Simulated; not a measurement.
# CH₄BNSe: Born-Oppenheimer dynamics

Aim: follow CH₄BNSe for 50 steps with a Langevin thermostat (500 K) and see how far bonds stretch and how energy moves between motion and potential.

Method: r2SCAN/def2-SVP with D4 dispersion; program: unnamed code, Gaussian basis.

**1. Structure used throughout**

The structure was relaxed beforehand with PBE0-D4 in a triple-zeta def2 set.

SMILES `C=NB[SeH]`, 8 atoms, charge 0, spin multiplicity 1.

Atoms are counted from 1 here; the program's logs count them from 0.

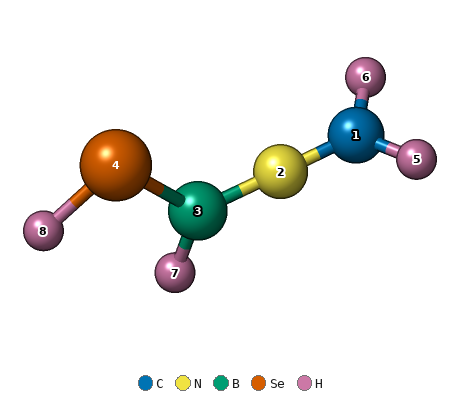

The structure; carbon blue, nitrogen yellow, boron teal, selenium orange, hydrogen pink; atoms are numbered from 1 in the order of the file.

**2. The run**

File in.yaml:

```yaml
crystal:
  periodic: [false, false, false]
  atoms:
    - {symbol: C, position_ang: [-0.404207, 1.744374, -0.122543]}
    - {symbol: N, position_ang: [-0.096525, 0.545759, -0.196594]}
    - {symbol: B, position_ang: [0.233159, -0.766211, -0.270455]}
    - {symbol: Se, position_ang: [0.286882, -1.844723, 1.366772]}
    - {symbol: H, position_ang: [0.352155, 2.522598, 0.026008]}
    - {symbol: H, position_ang: [-1.445109, 2.075638, -0.203874]}
    - {symbol: H, position_ang: [0.489480, -1.261096, -1.324341]}
    - {symbol: H, position_ang: [0.676266, -3.073541, 0.669127]}
basis:
  gaussian: {orbitals: def2-SVP}
magnetization: {spin_polarized: true, initial_magnetization: 0}
hamiltonian: {xc: {name: r2SCAN}, dispersion: d4}
md: {timestep: 0.5 fs, n_steps: 50, ensemble: nvt_langevin, temperature: 500, initial_velocities: maxwell_boltzmann, friction: 0.01, seed: 655}
```

Launch:

```console
dft run in.yaml --threads 2 --pin off --events-out ev --progress --plain --max-ram 4352MiB
```

The log of the run:

```text
Functional definition: r2SCAN
  name "r2SCAN"
  cite "Furness, Kaplan, Ning, Perdew & Sun, J. Phys. Chem. Lett. 11, 8208 (2020) doi:10.1021/acs.jpclett.0c02405"
  cite "Furness, Kaplan, Ning, Perdew & Sun, J. Phys. Chem. Lett. 11, 9248 (2020) doi:10.1021/acs.jpclett.0c03077"
  parent r2scan
  parameter k0 = 0.174
  parameter k1 = 0.065
  parameter a1 = 4.9479
  exchange = r2scan_x(k0 = k0, k1 = k1, a1 = a1)
  correlation = r2scan_c
1062 factors; their error is unknown
mean field evaluation 1: about -68600.9495 eV, gradient 3.3e1 eV
mean field evaluation 2: about -68586.7523 eV, gradient 6.1e1 eV
mean field evaluation 4: about -68606.1702 eV, gradient 4.2e0 eV
mean field evaluation 8: about -68606.2780 eV, gradient 1.7e-1 eV
mean field evaluation 16: about -68606.1590 eV, gradient 6.9e-5 eV
mean field -68606.15897963 eV, -2521.2298395766 hartree, gradient 6.9e-5 eV, S^2 0.000000; 0 other end points of the search recorded, 0 dependent functions left out
the calculation of the forces begins
reference -68606.15899015 eV, -2521.2298399632 hartree; 28, 28 occupied and 66, 66 virtual orbitals, 1062 factors
md step     0: t =     0.00 fs  T =   437.5 K  F+E_penalty+E_count = -68606.19558108 eV  E_kin = 0.452410 eV  (34 SCF iters)
these checks for a lower state are left out or cut short: starts, cluster_reference, orbital_swaps, neighbouring_geometries, increment
1062 factors; their error is unknown
mean field -68606.14981701 eV, -2521.2295028567 hartree, gradient 1.2e-5 eV, S^2 0.000000; 0 other end points of the search recorded, 0 dependent functions left out
the calculation of the forces begins
reference -68606.14982752 eV, -2521.2295032427 hartree; 28, 28 occupied and 66, 66 virtual orbitals, 1062 factors
md step     1: t =     0.50 fs  T =   411.9 K  F+E_penalty+E_count = -68606.18643852 eV  E_kin = 0.425946 eV  (35 SCF iters)
these checks for a lower state are left out or cut short: starts, cluster_reference, orbital_swaps, neighbouring_geometries, increment
1062 factors; their error is unknown
mean field -68606.12462045 eV, -2521.2285768999 hartree, gradient 1.2e-5 eV, S^2 0.000000; 0 other end points of the search recorded, 0 dependent functions left out
the calculation of the forces begins
reference -68606.12463093 eV, -2521.2285772853 hartree; 28, 28 occupied and 66, 66 virtual orbitals, 1062 factors
md step     2: t =     1.00 fs  T =   362.6 K  F+E_penalty+E_count = -68606.16126323 eV  E_kin = 0.374992 eV  (36 SCF iters)
[... from here on, the SCF cycles and remarks between the steps are left out ...]
md step     3: t =     1.50 fs  T =   341.5 K  F+E_penalty+E_count = -68606.12774062 eV  E_kin = 0.353174 eV  (36 SCF iters)
md step     4: t =     2.00 fs  T =   323.4 K  F+E_penalty+E_count = -68606.09226959 eV  E_kin = 0.334426 eV  (36 SCF iters)
md step     5: t =     2.50 fs  T =   288.0 K  F+E_penalty+E_count = -68606.06198931 eV  E_kin = 0.297816 eV  (36 SCF iters)
md step     6: t =     3.00 fs  T =   250.2 K  F+E_penalty+E_count = -68606.04305766 eV  E_kin = 0.258754 eV  (37 SCF iters)
md step     7: t =     3.50 fs  T =   240.5 K  F+E_penalty+E_count = -68606.03347999 eV  E_kin = 0.248648 eV  (37 SCF iters)
md step     8: t =     4.00 fs  T =   265.8 K  F+E_penalty+E_count = -68606.03139892 eV  E_kin = 0.274826 eV  (36 SCF iters)
md step     9: t =     4.50 fs  T =   299.5 K  F+E_penalty+E_count = -68606.03152646 eV  E_kin = 0.309681 eV  (35 SCF iters)
md step    10: t =     5.00 fs  T =   289.7 K  F+E_penalty+E_count = -68606.02858285 eV  E_kin = 0.299537 eV  (36 SCF iters)
md step    11: t =     5.50 fs  T =   295.9 K  F+E_penalty+E_count = -68606.02185109 eV  E_kin = 0.305965 eV  (36 SCF iters)
md step    12: t =     6.00 fs  T =   313.1 K  F+E_penalty+E_count = -68606.01142928 eV  E_kin = 0.323751 eV  (36 SCF iters)
md step    13: t =     6.50 fs  T =   285.6 K  F+E_penalty+E_count = -68605.99927600 eV  E_kin = 0.295376 eV  (36 SCF iters)
md step    14: t =     7.00 fs  T =   269.6 K  F+E_penalty+E_count = -68605.98513891 eV  E_kin = 0.278741 eV  (36 SCF iters)
md step    15: t =     7.50 fs  T =   241.2 K  F+E_penalty+E_count = -68605.96780406 eV  E_kin = 0.249455 eV  (37 SCF iters)
md step    16: t =     8.00 fs  T =   220.6 K  F+E_penalty+E_count = -68605.94989423 eV  E_kin = 0.228086 eV  (35 SCF iters)
md step    17: t =     8.50 fs  T =   210.5 K  F+E_penalty+E_count = -68605.93326997 eV  E_kin = 0.217708 eV  (36 SCF iters)
md step    18: t =     9.00 fs  T =   225.4 K  F+E_penalty+E_count = -68605.91698794 eV  E_kin = 0.233063 eV  (35 SCF iters)
md step    19: t =     9.50 fs  T =   213.6 K  F+E_penalty+E_count = -68605.90382635 eV  E_kin = 0.220894 eV  (36 SCF iters)
md step    20: t =    10.00 fs  T =   200.9 K  F+E_penalty+E_count = -68605.90124863 eV  E_kin = 0.207769 eV  (35 SCF iters)
md step    21: t =    10.50 fs  T =   215.4 K  F+E_penalty+E_count = -68605.90840863 eV  E_kin = 0.222717 eV  (36 SCF iters)
md step    22: t =    11.00 fs  T =   235.9 K  F+E_penalty+E_count = -68605.91996541 eV  E_kin = 0.243953 eV  (37 SCF iters)
md step    23: t =    11.50 fs  T =   268.3 K  F+E_penalty+E_count = -68605.92997568 eV  E_kin = 0.277488 eV  (37 SCF iters)
md step    24: t =    12.00 fs  T =   260.9 K  F+E_penalty+E_count = -68605.93417072 eV  E_kin = 0.269776 eV  (37 SCF iters)
md step    25: t =    12.50 fs  T =   266.7 K  F+E_penalty+E_count = -68605.93268950 eV  E_kin = 0.275764 eV  (35 SCF iters)
md step    26: t =    13.00 fs  T =   262.1 K  F+E_penalty+E_count = -68605.92864722 eV  E_kin = 0.271020 eV  (37 SCF iters)
md step    27: t =    13.50 fs  T =   281.4 K  F+E_penalty+E_count = -68605.92858012 eV  E_kin = 0.290956 eV  (36 SCF iters)
md step    28: t =    14.00 fs  T =   279.6 K  F+E_penalty+E_count = -68605.93318162 eV  E_kin = 0.289094 eV  (37 SCF iters)
md step    29: t =    14.50 fs  T =   289.2 K  F+E_penalty+E_count = -68605.93841489 eV  E_kin = 0.299027 eV  (35 SCF iters)
md step    30: t =    15.00 fs  T =   296.8 K  F+E_penalty+E_count = -68605.94338186 eV  E_kin = 0.306896 eV  (36 SCF iters)
md step    31: t =    15.50 fs  T =   274.9 K  F+E_penalty+E_count = -68605.94400721 eV  E_kin = 0.284283 eV  (36 SCF iters)
md step    32: t =    16.00 fs  T =   274.5 K  F+E_penalty+E_count = -68605.93931459 eV  E_kin = 0.283828 eV  (38 SCF iters)
md step    33: t =    16.50 fs  T =   263.5 K  F+E_penalty+E_count = -68605.93051725 eV  E_kin = 0.272434 eV  (38 SCF iters)
md step    34: t =    17.00 fs  T =   264.9 K  F+E_penalty+E_count = -68605.91821619 eV  E_kin = 0.273947 eV  (37 SCF iters)
md step    35: t =    17.50 fs  T =   243.9 K  F+E_penalty+E_count = -68605.90781655 eV  E_kin = 0.252262 eV  (37 SCF iters)
md step    36: t =    18.00 fs  T =   255.3 K  F+E_penalty+E_count = -68605.90512365 eV  E_kin = 0.264019 eV  (37 SCF iters)
md step    37: t =    18.50 fs  T =   256.9 K  F+E_penalty+E_count = -68605.91230796 eV  E_kin = 0.265667 eV  (37 SCF iters)
md step    38: t =    19.00 fs  T =   291.4 K  F+E_penalty+E_count = -68605.93097001 eV  E_kin = 0.301316 eV  (35 SCF iters)
md step    39: t =    19.50 fs  T =   342.0 K  F+E_penalty+E_count = -68605.95937971 eV  E_kin = 0.353626 eV  (37 SCF iters)
md step    40: t =    20.00 fs  T =   376.2 K  F+E_penalty+E_count = -68605.99102364 eV  E_kin = 0.388995 eV  (36 SCF iters, 3 dispersion substeps)
md step    41: t =    20.50 fs  T =   389.8 K  F+E_penalty+E_count = -68606.01829337 eV  E_kin = 0.403077 eV  (36 SCF iters, 3 dispersion substeps)
md step    42: t =    21.00 fs  T =   410.3 K  F+E_penalty+E_count = -68606.03442380 eV  E_kin = 0.424292 eV  (36 SCF iters, 3 dispersion substeps)
md step    43: t =    21.50 fs  T =   403.4 K  F+E_penalty+E_count = -68606.03542113 eV  E_kin = 0.417199 eV  (37 SCF iters, 3 dispersion substeps)
md step    44: t =    22.00 fs  T =   401.1 K  F+E_penalty+E_count = -68606.02181573 eV  E_kin = 0.414799 eV  (36 SCF iters, 3 dispersion substeps)
md step    45: t =    22.50 fs  T =   388.3 K  F+E_penalty+E_count = -68605.99828110 eV  E_kin = 0.401509 eV  (37 SCF iters, 3 dispersion substeps)
md step    46: t =    23.00 fs  T =   384.1 K  F+E_penalty+E_count = -68605.97158047 eV  E_kin = 0.397146 eV  (36 SCF iters, 3 dispersion substeps)
md step    47: t =    23.50 fs  T =   401.0 K  F+E_penalty+E_count = -68605.94996964 eV  E_kin = 0.414714 eV  (37 SCF iters, 3 dispersion substeps)
md step    48: t =    24.00 fs  T =   389.6 K  F+E_penalty+E_count = -68605.94045780 eV  E_kin = 0.402918 eV  (36 SCF iters, 3 dispersion substeps)
md step    49: t =    24.50 fs  T =   393.8 K  F+E_penalty+E_count = -68605.94499828 eV  E_kin = 0.407207 eV  (36 SCF iters, 3 dispersion substeps)
these checks for a lower state are left out or cut short: starts, cluster_reference, orbital_swaps, neighbouring_geometries, increment
1062 factors; their error is unknown
mean field -68605.92395152 eV, -2521.2212024529 hartree, gradient 2.2e-5 eV, S^2 0.000000; 0 other end points of the search recorded, 0 dependent functions left out
the calculation of the forces begins
reference -68605.92396189 eV, -2521.2212028341 hartree; 28, 28 occupied and 66, 66 virtual orbitals, 1062 factors
1062 factors; their error is unknown
mean field evaluation 416: about -68606.0445 eV, gradient 2.4e-2 eV
mean field -68605.92395152 eV, -2521.2212024529 hartree, gradient 2.3e-5 eV, S^2 0.000000; 1 other end points of the search recorded, 0 dependent functions left out
the calculation of the forces begins
reference -68605.92396189 eV, -2521.2212028341 hartree; 28, 28 occupied and 66, 66 virtual orbitals, 1062 factors
md step    50: t =    25.00 fs  T =   417.2 K  F+E_penalty+E_count = -68605.96046862 eV  E_kin = 0.431420 eV  (35 SCF iters, 3 dispersion substeps)
Total energy: -68605.96047899 eV, -2521.2225448128 hartree
Atom 0 at    -0.287415     1.789843    -0.059297 Å, force     1.694994    -2.536311    -0.092369 eV/Å
Atom 1 at    -0.159060     0.535178    -0.261879 Å, force    -0.037098     1.379930     0.222669 eV/Å
Atom 2 at     0.343630    -0.735163    -0.306992 Å, force    -0.179668     0.354052     1.814898 eV/Å
Atom 3 at     0.267702    -1.875197     1.374140 Å, force    -0.245952     0.666437    -0.587656 eV/Å
Atom 4 at     0.572398     2.399274     0.262211 Å, force     0.067598     0.057871     0.156462 eV/Å
Atom 5 at    -1.207254     2.288890    -0.193051 Å, force    -1.617403     0.791017    -0.378146 eV/Å
Atom 6 at     0.994026    -1.187836    -1.160271 Å, force     0.141763    -0.341722    -1.101491 eV/Å
Atom 7 at     0.503872    -3.060822     0.565771 Å, force     0.175766    -0.371275    -0.034367 eV/Å
Dipole moment:    -0.021408     0.440347    -0.163146 e Å
```

Run time: 4.8 min. Hardware: 2 threads of Arm Neoverse V1, shared host.

**3. The trajectory**

One row in 4; energies are counted from the first frame:

| time (fs) | T (K) | potential (meV) | B3–H7 (Å) |
| --- | --- | --- | --- |
| 0.0 | 438 | 0.0 | 1.192 |
| 2.0 | 323 | 103.3 | 1.264 |
| 4.0 | 266 | 164.2 | 1.291 |
| 6.0 | 313 | 184.2 | 1.253 |
| 8.0 | 221 | 245.7 | 1.173 |
| 10.0 | 201 | 294.3 | 1.127 |
| 12.0 | 261 | 261.4 | 1.165 |
| 14.0 | 280 | 262.4 | 1.247 |
| 16.0 | 274 | 256.3 | 1.305 |
| 18.0 | 255 | 290.5 | 1.300 |
| 20.0 | 376 | 204.6 | 1.233 |
| 22.0 | 401 | 173.8 | 1.156 |
| 24.0 | 390 | 255.1 | 1.140 |

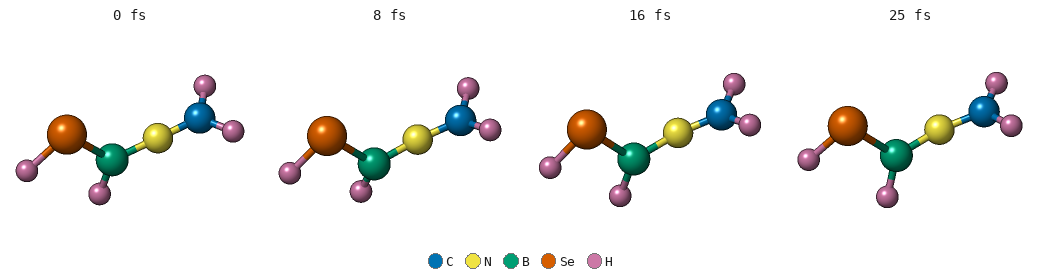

Four frames; sticks are those of the first frame.

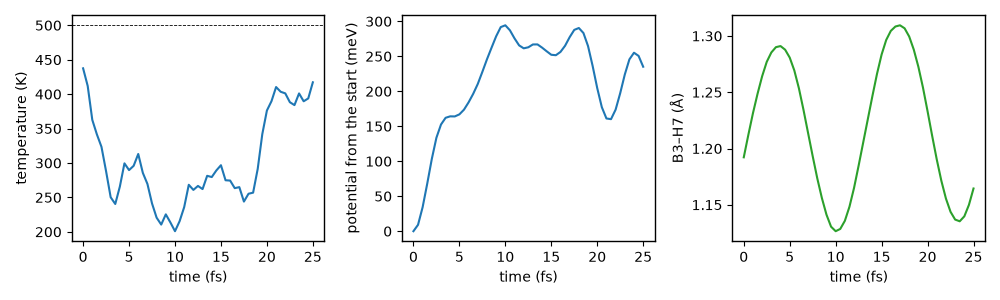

Temperature (the set value dashed), potential energy and the bond that swings most.

Positions (Å) and forces (eV/Å) at 25.0 fs:

```xyz
8

C    -0.287    1.790   -0.059    1.695   -2.536   -0.092
N    -0.159    0.535   -0.262   -0.037    1.380    0.223
B     0.344   -0.735   -0.307   -0.180    0.354    1.815
Se    0.268   -1.875    1.374   -0.246    0.666   -0.588
H     0.572    2.399    0.262    0.068    0.058    0.156
H    -1.207    2.289   -0.193   -1.617    0.791   -0.378
H     0.994   -1.188   -1.160    0.142   -0.342   -1.101
H     0.504   -3.061    0.566    0.176   -0.371   -0.034
```

**4. Results**

| quantity | value |
| --- | --- |
| length | 50 steps of 0.5 fs |
| temperature, first and last frame | 438, 417 K |
| temperature, second half | mean 327 K, from 244 to 417 K |
| swing of the potential | 294 meV |
| range of B3–H7 | 1.127 to 1.309 Å |

In words: From 438 K at the start the temperature swings between 201 and 438 K: with 8 atoms it has no steady value yet; starting near a minimum, about half of the kinetic energy flows into the potential. The first value differs from the one set because the log counts other degrees of freedom than the draw of velocities did. B3–H7 swings most, by 0.18 Å; no bond breaks. A run of 25 fs gives no averages.
